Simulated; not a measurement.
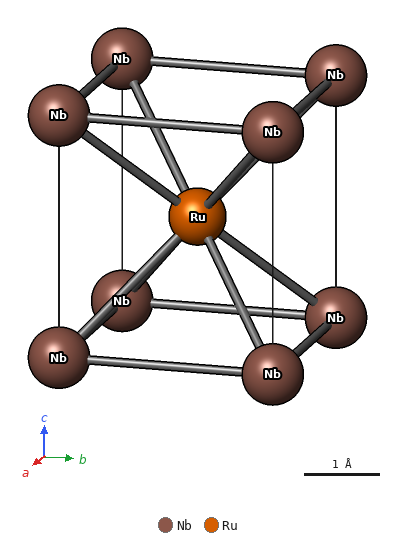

**Figure 1.** The structure as given in the input (ball-and-stick view of the cell of the calculation, seen slightly off an axis).

# Single-point calculation, with input and output: NbRu

The run: single-point calculation of NbRu (P4/mmm, 2 atoms in the cell). Method and program: DFT, PBE, all-electron LAPW, scalar-relativistic, spin-polarised.

The structure derives from an entry of the Crystallography Open Database. It belongs to a series of runs on one base structure; here: field of 1000 T on the spins, LAPW.

Input:
```yaml
crystal:
  lattice:
    - [3.0, 0.0, 0.0]
    - [0.0, 3.0, 0.0]
    - [0.0, 0.0, 3.38]
  atoms:
    - { symbol: Nb, position: [0.0, 0.0, 0.0], spin: 0.05 }
    - { symbol: Ru, position: [0.5, 0.5, 0.5], spin: 0.05 }
magnetization:
  spin_polarized: true
  magnetic_field: 1000
kpoints:
  mp_grid: { grid: [13, 13, 11] }
scf:
  occupations: { method: fermi_dirac, width: 0.05 }
  convergence: { dr2_threshold: 1.0e-10 }
  lower_state_search: "off"
hamiltonian:
  xc: pbe
  pseudopotentials: { kind: all_electron, lapw: { basis_error: 0.0005 } }
output:
  forces: true
  stress: true
  eigenvalues: false
```

Run on 1 thread of Arm Neoverse V1, 24 GiB of memory available, shared host.

Command:
```bash
dft run input.yaml --threads 1 --pin off --max-ram 3072MiB --backend cpu --events-out ev --progress --plain --runs-dir out
```

Output:
```
settings of this run that can trade accuracy for cost: output.eigenvalues: false. Do not mix this run's numbers with those of runs without the same settings; the input reference describes each key
LAPW: plane waves up to 8.497 Å⁻¹, error target 5.0e-4 eV per atom; small_component_spin mean_spin; Nb in spheres of 1.330 Å, 31 of its electrons in bands, Dirac shells []; Ru in spheres of 1.383 Å, 26 of its electrons in bands, Dirac shells [] (how accurate: hamiltonian.pseudopotentials.lapw.basis_error, Limitations)
Engine: dft, aarch64-unknown-linux-gnu
Pseudopotentials: kind: all_electron
Pseudopotential: Nb, LAPW, valence charge 31, lapw/all_electron/scalar/gaussian/Nb, Koelling and Harmon's equation, gaussian nucleus
Pseudopotential: Ru, LAPW, valence charge 26, lapw/all_electron/scalar/gaussian/Ru, Koelling and Harmon's equation, gaussian nucleus
Functional definition: PBE
  parameter kappa = 0.804
  parameter beta = 0.06672455060314922
  exchange = pbe_x(kappa = kappa, mu = beta*pi^2/3)
  correlation = pbe_c(beta = beta)
Crystal: 2 atoms, lattice volume = 30.420 Å³
Basis set: ecut = 275.0572418441455 eV, 305 PW (Γ), exchange–correlation at level 2
Bands: 35, of which v1, the nominal top of the filled ones, is band 29 counted from 1 (28 counted from 0)
Symmetry: 16 space group operations
Space group: P4/mmm (ITA 123), of the structure as read, at distance tolerance 3.1e-5 Å
Magnetic group: BNS 123.339 (UNI 999), of the structure as read, at distance tolerance 3.1e-5 Å
k-points: 168 of 1859
Non-local potential: Nb, projectors of the file, none
Non-local potential: Ru, projectors of the file, none
Initial density: superposition of atomic densities (chi_scale 0.1, normalization cell)
Starting moments: Σ|m| = 0.1 μB on 2 of 2 sites
Magnetic field: 1000 T along the axis of the moments, on the spin alone (57.8838 meV per μB along it)
Initial wavefunctions: plane waves of lowest kinetic energy (no species holds an atomic orbital)
Functional: x = pbe(κ = 0.804, μ = 0.2195149727645171), c = pbe(β = 0.06672455060314922)
iter 1 solved again at ethr=1.55e-3 eV; its pass at ethr=1.00e-1 eV (dr2=8.84e-1 eV) is discarded
SCF iter   1: F=—  HF=-227242.277552 eV  |F-HF|=—  |Δ(HF+E_count)|=         —  Δρ=2.73e-2 (↑2.68e-2 ↓2.73e-2)  dr2=8.85e-1  dr2_m=1.99e-4  M=0.143 μB ∫|m|=0.143 μB  β_m=1.00  ethr=1.55e-3  ⟨swp⟩=2.1  Hψ=72455  notcnv=0
preconditioner: auto → Kerker (q_TF=auto, 3.029 Å⁻¹)  [metal: Δε(μ)=0.011 eV  Ē_g=7.814 eV  σ=0.050 eV  W_gap=0.05  n_scr=18 (ndim 8)  ℏωp=24.3 eV  f_vac=0.000  D(μ)=1.96/eV (n_scr^D=18)]
spin=Collinear: Kerker preconditioning applied to the charge; magnetization (m = ρ↑ − ρ↓) channel mixes plain (no charge-response kernel on spin).
SCF iter   2: F=—  HF=-227241.570565 eV  |F-HF|=—  |Δ(HF+E_count)|=   7.07e-1  Δρ=2.17e-2 (↑2.12e-2 ↓2.17e-2)  dr2=7.92e-1  dr2_m=2.02e-4  M=0.190 μB ∫|m|=0.190 μB  β_m=1.00  ethr=1.55e-3  ⟨swp⟩=2.0  Hψ=35256  notcnv=0
iter 3 solved again at ethr=1.15e-4 eV; its pass at ethr=1.39e-3 eV (dr2=6.54e-2 eV) is discarded
SCF iter   3: F=—  HF=-227241.275591 eV  |F-HF|=—  |Δ(HF+E_count)|=   2.95e-1  Δρ=8.67e-3 (↑8.35e-3 ↓8.67e-3)  dr2=6.54e-2  dr2_m=2.66e-5  M=0.200 μB ∫|m|=0.200 μB  β_m=1.00  ethr=1.15e-4  ⟨swp⟩=2.0  Hψ=55879  notcnv=0
SCF iter   4: F=—  HF=-227241.250791 eV  |F-HF|=—  |Δ(HF+E_count)|=   2.48e-2  Δρ=7.94e-3 (↑7.64e-3 ↓7.94e-3)  dr2=1.17e-1  dr2_m=2.23e-5  M=0.214 μB ∫|m|=0.214 μB  β_m=1.00  ethr=1.15e-4  ⟨swp⟩=2.0  Hψ=33142  notcnv=0
SCF iter   5: F=—  HF=-227241.244032 eV  |F-HF|=—  |Δ(HF+E_count)|=         —  Δρ=2.43e-3 (↑2.36e-3 ↓2.43e-3)  dr2=9.60e-3  dr2_m=2.48e-6  M=0.217 μB ∫|m|=0.217 μB  β_m=1.00  ethr=1.15e-4  ⟨swp⟩=2.0  Hψ=30011  notcnv=0
the basis was enlarged: its passes take 909.8 KiB over the memory plan, 2 of 2 planned eigensolver slots
SCF iter   6: F=—  HF=-227241.244098 eV  |F-HF|=—  |Δ(HF+E_count)|=   6.55e-5  Δρ=1.59e-3 (↑1.55e-3 ↓1.59e-3)  dr2=4.73e-3  dr2_m=1.10e-6  M=0.220 μB ∫|m|=0.220 μB  β_m=0.30  ethr=1.68e-5  ⟨swp⟩=2.0  Hψ=34626  notcnv=0
Mixer restart at iter 6: flushing history
spin-set hold released at iteration 6 (site moments contracting): the magnetisation degrees of freedom join the quasi-Newton model from the next iteration; the mixer history was flushed
SCF iter   7: F=—  HF=-227241.243809 eV  |F-HF|=—  |Δ(HF+E_count)|=   2.88e-4  Δρ=1.14e-3 (↑1.12e-3 ↓1.14e-3)  dr2=1.83e-3  dr2_m=5.17e-7  M=0.220 μB ∫|m|=0.220 μB  β_m=0.65  ethr=8.30e-6  ⟨swp⟩=2.0  Hψ=34487  notcnv=0
SCF iter   8: F=—  HF=-227241.244509 eV  |F-HF|=—  |Δ(HF+E_count)|=   6.99e-4  Δρ=1.29e-3 (↑1.25e-3 ↓1.29e-3)  dr2=4.01e-3  dr2_m=6.85e-7  M=0.222 μB ∫|m|=0.222 μB  β_m=0.57  ethr=3.20e-6  ⟨swp⟩=2.0  Hψ=34594  notcnv=0
SCF iter   9: F=—  HF=-227241.244023 eV  |F-HF|=—  |Δ(HF+E_count)|=   4.86e-4  Δρ=4.02e-4 (↑3.92e-4 ↓4.02e-4)  dr2=3.56e-4  dr2_m=2.40e-8  M=0.221 μB ∫|m|=0.221 μB  β_m=0.64  ethr=3.20e-6  ⟨swp⟩=2.0  Hψ=31630  notcnv=0
SCF iter  10: F=—  HF=-227241.244021 eV  |F-HF|=—  |Δ(HF+E_count)|=   1.67e-6  Δρ=2.97e-4 (↑2.90e-4 ↓2.97e-4)  dr2=2.23e-4  dr2_m=1.62e-8  M=0.222 μB ∫|m|=0.222 μB  β_m=0.65  ethr=6.25e-7  ⟨swp⟩=2.0  Hψ=34626  notcnv=0
SCF iter  11: F=—  HF=-227241.243985 eV  |F-HF|=—  |Δ(HF+E_count)|=   3.59e-5  Δρ=2.49e-5 (↑2.49e-5 ↓2.43e-5)  dr2=3.16e-7  dr2_m=9.45e-10  M=0.222 μB ∫|m|=0.222 μB  β_m=0.78  ethr=3.91e-7  ⟨swp⟩=2.0  Hψ=34599  notcnv=0
SCF iter  12: F=—  HF=-227241.243985 eV  |F-HF|=—  |Δ(HF+E_count)|=   1.03e-7  Δρ=9.69e-6 (↑9.33e-6 ↓9.69e-6)  dr2=9.84e-8  dr2_m=2.74e-10  M=0.222 μB ∫|m|=0.222 μB  β_m=0.89  ethr=5.55e-10  ⟨swp⟩=2.0  Hψ=34636  notcnv=0
SCF iter  13: F=—  HF=-227241.243985 eV  |F-HF|=—  |Δ(HF+E_count)|=   2.33e-9  Δρ=3.45e-6 (↑3.45e-6 ↓3.23e-6)  dr2=2.67e-8  dr2_m=8.16e-12  M=0.222 μB ∫|m|=0.222 μB  β_m=0.94  ethr=1.73e-10  ⟨swp⟩=2.0  Hψ=34627  notcnv=0
SCF iter  14: F=—  HF=-227241.243985 eV  |F-HF|=—  |Δ(HF+E_count)|=   2.39e-9  Δρ=1.54e-6 (↑1.54e-6 ↓1.47e-6)  dr2=5.50e-9  dr2_m=5.29e-13  M=0.222 μB ∫|m|=0.222 μB  β_m=0.86  ethr=4.68e-11  ⟨swp⟩=2.0  Hψ=34625  notcnv=0
SCF iter  15: F=—  HF=-227241.243985 eV  |F-HF|=—  |Δ(HF+E_count)|=   1.16e-9  Δρ=2.98e-7 (↑2.78e-7 ↓2.98e-7)  dr2=1.52e-10  dr2_m=3.54e-14  M=0.222 μB ∫|m|=0.222 μB  β_m=0.73  ethr=9.65e-12  ⟨swp⟩=2.0  Hψ=34625  notcnv=0
SCF iter  16: F=-227241.243985 eV  HF=-227241.243985 eV  |F-HF|=2.91e-10  |Δ(HF+E_count)|=  4.37e-10  Δρ=1.07e-7 (↑1.02e-7 ↓1.07e-7)  dr2=1.77e-11  dr2_m=1.32e-14  M=0.222 μB ∫|m|=0.222 μB  ethr=9.60e-12 (applied; sched 1.00e-12)  ⟨swp⟩=2.0  Hψ=34625  notcnv=0
SCF 1 converged in 16 iterations: F = -227241.243985 eV  dr2 = 1.77e-11
```

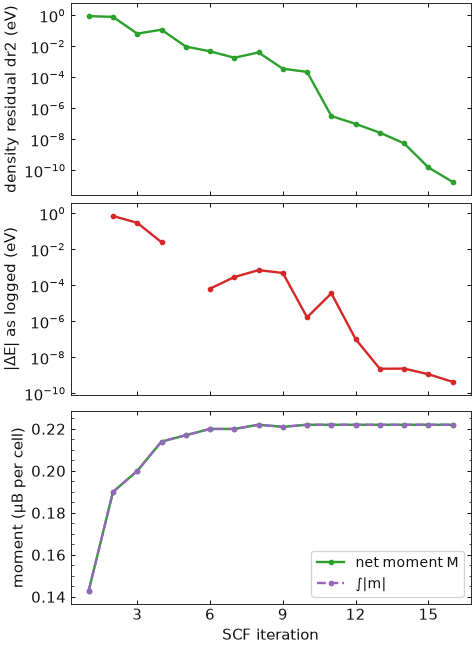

**Figure 2.** Convergence of the self-consistent field: density residual dr2, size of the energy change and magnetic moment against the SCF iteration. The residual comes down, with one marked jump up, by a factor of about 2, at step 8. The net moment stays at 0.2 μB per cell.

```
SCF converged after 16 iterations
Magnetization: 0.2217 μB (28.6108 up, 28.3892 down)
Absolute magnetization: 0.2217 μB (∫|ρ↑−ρ↓|)
Spin contamination: 0.0001 ħ² per cell (⟨S²⟩ above its minimum at these occupations)
Per-site moments (μB) at R_I (Å): [(0.10541076144686201, 1.3296308045790257), (0.08899283370837807, 1.382582273475709)]
Free energy (F): -227241.243985 eV
Harris-Foulkes:  -227241.243985 eV  (|F-HF|=2.91e-10)
Internal energy: -227241.225800 eV  (E = F + TS)
E sigma→0 (E₀):  -227241.234893 eV
Entropy (-TS):   -0.018186 eV (-9.093 meV/atom)
Fermi energy:    23.971282 eV
--- Per-component energies (eV) ---
  E_band       = -6935.045563
  E_kinetic    = 235760.017723
  E_xc         = -6883.012491
  E_zeeman     = -0.012830  (= −μ_B·B·M)
  E_electrostatic = -456118.218201  (all electrons and nuclei)
  E_smearing   = -0.018186  (= −TS)
  E_closure    = 0.000000  (closes the sum)
  E_atoms      = -227221.492013  (free atoms, spherical and without spin; not in F)
  Σ components = -227241.243985   (vs F -227241.243985, Δ=0.00e0)
  Basis errors (estimates in eV, not in F): energy 1.2e-4 per atom: plane waves 9.5e-5 (4.9e-5 summed), levels above the bands 5.3e-81, relativity 3.6e-8, radial functions 2.3e-5, core shells 3.8e-7; eigenvalues (radial functions only) 1.8e-6; not estimated: angular momenta, meshes, grids; target (lapw.basis_error) 5.0e-4; muffin-tin radii Nb 1.330 Å, Ru 1.383 Å
--- Forces (eV/Å), atoms counted from 1 ---
  atom   1  Nb     0.00000000    -0.00000000     0.00000000
  atom   2  Ru    -0.00000000     0.00000000     0.00000000
  max |Σ_I F_I| component: 9.86e-31 eV/Å
--- Stress (GPa, compression-positive) ---
       13.396771       0.000000       0.000000
        0.000000      13.396771       0.000000
        0.000000       0.000000      11.954343
  P = ⅓ Tr σ = 12.9160 GPa (129.160 kbar)
settings of this run that can trade accuracy for cost: output.eigenvalues: false. Do not mix this run's numbers with those of runs without the same settings; the input reference describes each key
```

Summary:

- outcome: converged
- space group (tolerance 0.01 Å): P4/mmm (123)
- electrons in bands (core shells apart): 57
- free energy: −227241.2440 eV
- Fermi energy: 23.971 eV
- net moment of the cell: 0.22 μB
- integrated absolute moment: 0.22 μB
- pressure: 12.92 GPa
- largest force (length of the vector): under 0.001 eV/Å
- wall time: 2.6 min
- peak memory: 1.1 GiB

Remarks:

The cell is under a pressure of 12.9 GPa at this level, so it is not at its equilibrium volume.
